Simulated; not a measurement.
**TaRe: energies, forces and stress near the listed structure**

A set of self-consistent runs on TaRe under random distortions, further strains and shifts, swapped elements, distortions that keep the symmetry, other functionals, to map its energy surface near the listed cell.

Computed with an electronic-structure code (DFT PBEsol, scalar-relativistic, plane waves, PAW, unless a step's input says otherwise).

## 1. Starting point

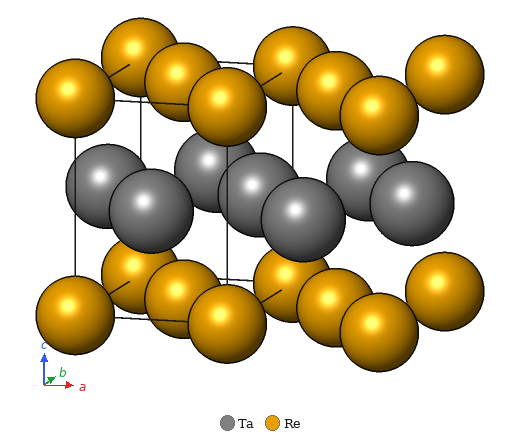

Start, viewed slightly off an axis; tantalum grey, rhenium amber. 2×1×1 cells are drawn. Atoms on the faces are drawn again on the opposite ones. The cell drawn here is the conventional one.

Structure file:

```
Ta Re
1.0
     1.59633   -2.28932    0.00000
     1.59633    2.28932    0.00000
     0.00000    0.00000    4.44409
Ta Re
1 1
Cartesian
  1.5963 0.0000 2.2220
  0.0000 0.0000 0.0000
```

The structure comes from the Materials Project (structure only).

## 2. A change within a subgroup

What differs from the listed cell: strain xx, yy, zz, yz, xz, xy = +1.5, -0.9, +2.8, +0.0, +0.0, +0.0 %; atoms moved by 0.06 Å root mean square, at most 0.06 Å.

input.yaml

```yaml
crystal:
  lattice:
    - [1.6195753954, -2.2688493637, 0.0]
    - [1.6195753954, 2.2688493637, 0.0]
    - [0.0, 0.0, 4.5665281596]
  atoms:
    - { symbol: Ta, position: [0.4868956483, 0.5131043517, 0.5] }
    - { symbol: Re, position: [0.0131043517, -0.0131043517, 0.0] }
basis:
  ecutwfc: 420
kpoints:
  mp_grid: { grid: [16, 16, 10] }
hamiltonian:
  xc: pbesol
scf:
  occupations: { method: gaussian, width: 0.1 }
output:
  forces: true
  stress: true
  eigenvalues: true
```

On the command line:

```console
dft run input.yaml --threads 1 --pin off --max-ram 1331MiB --backend cpu --events-out ev --progress --plain --runs-dir out
```

The program printed, shortened:

```text
Warning: RAYON_NUM_THREADS=1 ignored (pool sized by the plan → 1); use --threads N
[...]
Pseudopotentials: kind: paw
Pseudopotential: Ta, paw, valence charge 13, recommended cutoff 420 eV (normal), Ta.paw
Pseudopotential: Re, paw, valence charge 15, recommended cutoff 420 eV (normal), Re.paw
Functional definition: PBEsol
[...]
Crystal: 2 atoms, lattice volume = 33.560 Å³
Basis set: ecut = 420 eV, 649 PW (Γ), exchange–correlation on 40×40×64 points (8 copies of the dense FFT grid, shifted against one another)
Bands: 18, of which v1, the nominal top of the filled ones, is band 14 counted from 1 (13 counted from 0)
Symmetry: 4 space group operations
Space group: Amm2 (ITA 38), of the structure as read, at distance tolerance 3.2e-5 Å
k-points: 438 of 2560 (time reversal used)
[...]
SCF iter   1: F=—  HF=-20544.012741 eV  |F-HF|=—  |Δ(HF+E_count)|=         —  Δρ=1.25e-2  dr2=1.64e-1  ethr=1.77e-3  ⟨swp⟩=5.1  Hψ=35335  notcnv=0
[...]
SCF iter   6: F=-20543.993638 eV  HF=-20543.993638 eV  |F-HF|=6.18e-10  |Δ(HF+E_count)|=   8.63e-8  Δρ=8.74e-6  dr2=7.96e-9  ethr=3.57e-10  ⟨swp⟩=6.3  Hψ=35312  notcnv=0
[...]
SCF converged after 6 iterations
Free energy (F): -20543.993638 eV
[...]
E sigma→0 (E₀):  -20543.991135 eV
Entropy (-TS):   -0.005006 eV (-2.503 meV/atom)
Fermi energy:    20.769508 eV
[...]
--- Forces (eV/Å), atoms counted from 1 ---
  atom   1  Ta     0.00000000    -0.70191177    -0.00000000
  atom   2  Re     0.00000000     0.70191782     0.00000000
[...]
--- Stress (GPa, compression-positive) ---
      -15.689221       0.000000      -0.000000
        0.000000     -10.179986      -0.000000
       -0.000000      -0.000000     -16.372522
  P = ⅓ Tr σ = -14.0806 GPa (-140.806 kbar)
--- Band table (eV; the first three rows and the last of 438) ---
  k-point 0: bands = ["-59.5167", "-46.8572", "-21.3395", "-21.1616", "-21.0153", "-13.4610", "-12.9295", "-12.7255", "11.5544", "14.9424", "17.1911", "19.5912", "19.7366", "20.0082", "21.4608", "21.8504", "21.9023", "24.2782"]
[...]
```

Wall time 24 s (1 thread of an Arm CPU, shared host); peak memory 0.53 GiB.

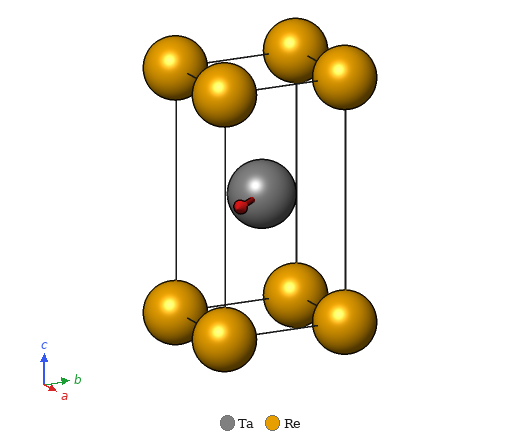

The distorted cell with the forces as red arrows; the longest stands for 0.70 eV/Å.

## 3. Substitution of an element, cell strained: Re → Hf, first probe

Against the listed cell: Hf takes all sites of Re, and lengths are scaled by 1.045 as a first guess of the size; strain xx, yy, zz, yz, xz, xy = +1.1, -0.4, +1.0, +0.0, +0.0, +0.0 %.

input.yaml

```yaml
crystal:
  lattice:
    - [1.6858243401, -2.3814653461, 0.0]
    - [1.6858243401, 2.3814653461, 0.0]
    - [0.0, 0.0, 4.6919786859]
  atoms:
    - { symbol: Ta, position: [0.5, 0.5, 0.5] }
    - { symbol: Hf, position: [0.0, 0.0, 0.0] }
basis:
  ecutwfc: 420
kpoints:
  mp_grid: { grid: [6, 6, 4] }
hamiltonian:
  xc: pbesol
scf:
  occupations: { method: gaussian, width: 0.1 }
output:
  forces: true
  stress: true
  eigenvalues: true
```

On the command line:

```console
dft run input.yaml --threads 1 --pin off --max-ram 1331MiB --backend cpu --events-out ev --progress --plain --runs-dir out
```

The program printed, shortened:

```text
Warning: RAYON_NUM_THREADS=1 ignored (pool sized by the plan → 1); use --threads N
[...]
Pseudopotentials: kind: paw
Pseudopotential: Ta, paw, valence charge 13, recommended cutoff 420 eV (normal), Ta.paw
Pseudopotential: Hf, paw, valence charge 26, recommended cutoff 420 eV (normal), Hf.paw
Functional definition: PBEsol
[...]
Crystal: 2 atoms, lattice volume = 37.674 Å³
Basis set: ecut = 420 eV, 737 PW (Γ), exchange–correlation on 40×40×64 points (8 copies of the dense FFT grid, shifted against one another)
Bands: 24, of which v1, the nominal top of the filled ones, is band 20 counted from 1 (19 counted from 0)
Symmetry: 8 space group operations
Space group: Cmmm (ITA 65), of the structure as read, at distance tolerance 3.4e-5 Å
k-points: 39 of 144
[...]
SCF iter   1: F=—  HF=-25404.165054 eV  |F-HF|=—  |Δ(HF+E_count)|=         —  Δρ=4.74e-3  dr2=2.48e-2  ethr=1.77e-3  ⟨swp⟩=5.3  Hψ=4025  notcnv=0
[...]
SCF iter   7: F=-25404.162433 eV  HF=-25404.162433 eV  |F-HF|=1.75e-8  |Δ(HF+E_count)|=   3.66e-8  Δρ=4.68e-6  dr2=4.95e-9  ethr=2.56e-10  ⟨swp⟩=5.4  Hψ=3709  notcnv=0
[...]
SCF converged after 7 iterations
Free energy (F): -25404.162433 eV
[...]
E sigma→0 (E₀):  -25404.151986 eV
Entropy (-TS):   -0.020893 eV (-10.447 meV/atom)
Fermi energy:    20.468721 eV
[...]
--- Forces (eV/Å), atoms counted from 1 ---
  atom   1  Ta    -0.00000000     0.00000000     0.00000000
  atom   2  Hf    -0.00000000     0.00000000     0.00000000
[...]
--- Stress (GPa, compression-positive) ---
        4.023624       0.000000       0.000000
        0.000000       1.753696       0.000000
        0.000000       0.000000       4.525244
  P = ⅓ Tr σ = 3.4342 GPa (34.342 kbar)
--- Band table (eV; the first three rows and the last of 39) ---
  k-point 0: bands = ["-46.6045", "-40.5472", "-13.3113", "-12.8584", "-12.6694", "-9.2055", "-8.8955", "-8.7288", "9.4461", "9.5005", "9.5130", "9.5471", "9.5557", "9.5678", "9.5723", "12.8301", "16.4116", "19.2189", "21.4297", "21.6710", "21.7781", "22.3035", "24.3133", "24.4003"]
[...]
```

It took 3.5 s on 1 thread of an Arm CPU, shared host; peak memory 0.32 GiB.

## 4. Substitution of an element, cell strained: Re → Hf

input.yaml, as its differences from that of step 3:

```diff
@@ -11,3 +11,3 @@
 kpoints:
-  mp_grid: { grid: [6, 6, 4] }
+  mp_grid: { grid: [16, 16, 10] }
 hamiltonian:
```

On the command line:

```console
dft run input.yaml --threads 1 --pin off --max-ram 1331MiB --backend cpu --events-out ev --progress --plain --runs-dir out
```

The program printed, shortened:

```text
Warning: RAYON_NUM_THREADS=1 ignored (pool sized by the plan → 1); use --threads N
[...]
Pseudopotentials: kind: paw
Pseudopotential: Ta, paw, valence charge 13, recommended cutoff 420 eV (normal), Ta.paw
Pseudopotential: Hf, paw, valence charge 26, recommended cutoff 420 eV (normal), Hf.paw
Functional definition: PBEsol
[...]
Crystal: 2 atoms, lattice volume = 37.674 Å³
Basis set: ecut = 420 eV, 737 PW (Γ), exchange–correlation on 40×40×64 points (8 copies of the dense FFT grid, shifted against one another)
Bands: 24, of which v1, the nominal top of the filled ones, is band 20 counted from 1 (19 counted from 0)
Symmetry: 8 space group operations
Space group: Cmmm (ITA 65), of the structure as read, at distance tolerance 3.4e-5 Å
k-points: 438 of 2560
[...]
SCF iter   1: F=—  HF=-25404.211052 eV  |F-HF|=—  |Δ(HF+E_count)|=         —  Δρ=4.86e-3  dr2=3.10e-2  ethr=1.77e-3  ⟨swp⟩=5.3  Hψ=45632  notcnv=0
[...]
SCF iter   6: F=-25404.207834 eV  HF=-25404.207834 eV  |F-HF|=1.15e-8  |Δ(HF+E_count)|=   1.41e-6  Δρ=1.43e-5  dr2=8.23e-8  ethr=2.56e-10  ⟨swp⟩=4.6  Hψ=51417  notcnv=0
[...]
SCF converged after 6 iterations
Free energy (F): -25404.207834 eV
[...]
E sigma→0 (E₀):  -25404.199023 eV
Entropy (-TS):   -0.017622 eV (-8.811 meV/atom)
Fermi energy:    20.458805 eV
[...]
--- Forces (eV/Å), atoms counted from 1 ---
  atom   1  Ta     0.00000000     0.00000000     0.00000000
  atom   2  Hf     0.00000000     0.00000000     0.00000000
[...]
--- Stress (GPa, compression-positive) ---
        2.858807       0.000000       0.000000
        0.000000       1.769010       0.000000
        0.000000       0.000000       5.069392
  P = ⅓ Tr σ = 3.2324 GPa (32.324 kbar)
--- Band table (eV; the first three rows and the last of 438) ---
  k-point 0: bands = ["-46.5917", "-40.5522", "-13.3058", "-12.8485", "-12.6486", "-9.2115", "-8.9008", "-8.7319", "9.4404", "9.4947", "9.5087", "9.5407", "9.5498", "9.5631", "9.5674", "12.8303", "16.4172", "19.2279", "21.4263", "21.6760", "21.7833", "22.2989", "24.3230", "24.4058"]
[...]
```

It took 21 s on 1 thread of an Arm CPU, shared host; peak memory 0.56 GiB.

## 5. Functional and cell changed: r2SCAN

The change: strain xx, yy, zz, yz, xz, xy = +2.2, +1.6, +0.4, +0.0, +0.0, +0.0 %.

input.yaml

```yaml
crystal:
  lattice:
    - [1.6319629379, -2.3269979862, 0.0]
    - [1.6319629379, 2.3269979862, 0.0]
    - [0.0, 0.0, 4.4636029568]
  atoms:
    - { symbol: Ta, position: [0.5, 0.5, 0.5] }
    - { symbol: Re, position: [0.0, 0.0, 0.0] }
basis:
  ecutwfc: 500
kpoints:
  mp_grid: { grid: [16, 16, 10] }
hamiltonian:
  xc: r2scan
scf:
  occupations: { method: gaussian, width: 0.1 }
output:
  forces: true
  stress: true
  eigenvalues: true
```

On the command line:

```console
dft run input.yaml --threads 1 --pin off --max-ram 1331MiB --backend cpu --events-out ev --progress --plain --runs-dir out
```

The program printed, shortened:

```text
Warning: RAYON_NUM_THREADS=1 ignored (pool sized by the plan → 1); use --threads N
[...]
Pseudopotentials: kind: paw
Pseudopotential: Ta, paw, valence charge 13, recommended cutoff 500 eV (meta_gga), Ta.paw
Pseudopotential: Re, paw, valence charge 15, recommended cutoff 500 eV (meta_gga), Re.paw
Functional definition: r2SCAN
[...]
Crystal: 2 atoms, lattice volume = 33.902 Å³
Basis set: ecut = 500 eV, 853 PW (Γ), exchange–correlation on 96×96×144 points (64 copies of the dense FFT grid, shifted against one another)
Bands: 18, of which v1, the nominal top of the filled ones, is band 14 counted from 1 (13 counted from 0)
Symmetry: 8 space group operations
Space group: Cmmm (ITA 65), of the structure as read, at distance tolerance 3.2e-5 Å
k-points: 438 of 2560
[...]
SCF iter   1: F=—  HF=-20825.551318 eV  |F-HF|=—  |Δ(HF+E_count)|=         —  Δρ=1.04e-2  dr2=6.94e-2  dr2_τ=8.79e-2  ethr=1.77e-3  ⟨swp⟩=5.3  Hψ=36328  notcnv=0
[...]
SCF iter   7: F=-20825.572641 eV  HF=-20825.572641 eV  |F-HF|=2.02e-9  |Δ(HF+E_count)|=   4.97e-9  Δρ=5.57e-6  dr2=4.31e-9  dr2_τ=1.01e-9  ethr=3.57e-10  ⟨swp⟩=4.6  Hψ=25084  notcnv=0
[...]
SCF converged after 7 iterations
Free energy (F): -20825.572641 eV
[...]
E sigma→0 (E₀):  -20825.570128 eV
Entropy (-TS):   -0.005027 eV (-2.514 meV/atom)
Fermi energy:    20.586488 eV
[...]
--- Forces (eV/Å), atoms counted from 1 ---
  atom   1  Ta     0.00000000     0.00000000     0.00000000
  atom   2  Re    -0.00000000     0.00000000     0.00000000
[...]
--- Stress (GPa, compression-positive) ---
      -15.264174       0.000000       0.000000
        0.000000     -12.054830       0.000000
        0.000000       0.000000     -10.777277
  P = ⅓ Tr σ = -12.6988 GPa (-126.988 kbar)
--- Band table (eV; the first three rows and the last of 438) ---
  k-point 0: bands = ["-61.6741", "-49.0076", "-22.8916", "-22.7245", "-22.5897", "-14.9247", "-14.4650", "-14.2937", "10.9477", "14.6004", "16.9616", "18.8701", "19.4091", "20.1871", "21.5021", "21.7868", "21.9787", "24.2243"]
[...]
```

Run time: 34 s. Hardware: 1 thread of an Arm CPU, shared host; peak memory 0.61 GiB.

[end of part 1 of 2]
